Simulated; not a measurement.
# Rh: vibrational heat capacity

Rhodium (Rh) in the cubic space group Fm3̄m, a = 3.833 Å. The phonons behind the curve were computed with PBE by density-functional perturbation theory on 4 × 4 × 4 wavevectors (a plane-wave cutoff of 1088 eV and 12 × 12 × 12 k-points).

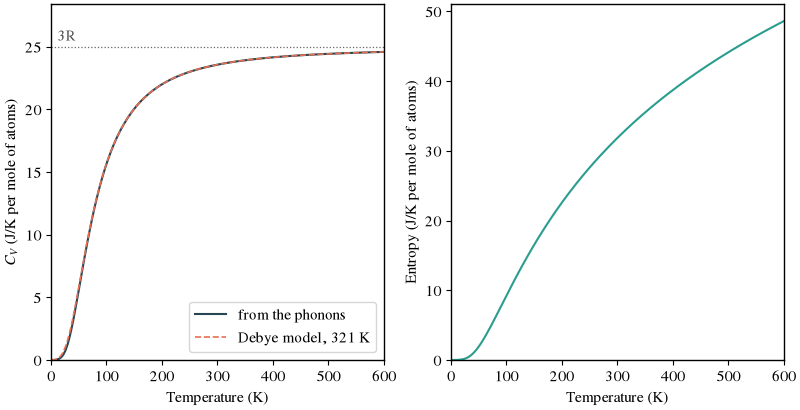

At 300 K the heat capacity is 23.6 J/K per mole of atoms, 94 % of the classical 3R = 24.9. It passes half of the classical value at 80 K. The highest phonon frequency is 233 cm⁻¹, which corresponds to 335 K: far below that temperature the stiffest modes are hardly excited. The dashed line is a Debye model with 321 K, taken from the second moment of the spectrum. It departs most near 34 K, where it is 0.3 J/K higher than the sum over the computed modes. The vibrational entropy at 300 K is 31.8 J/K per mole of atoms. The calculation is harmonic and at constant volume, so a measured heat capacity at constant pressure lies somewhat higher at high temperature.

Measured cost: 1.9 min on 8 threads of Arm Neoverse V1, shared host (DFPT phonons and electron-phonon coupling, PBE, Rh, 1 atom, k-mesh 12×12×12, cutoff 1088.5 eV, q-mesh 4×4×4).
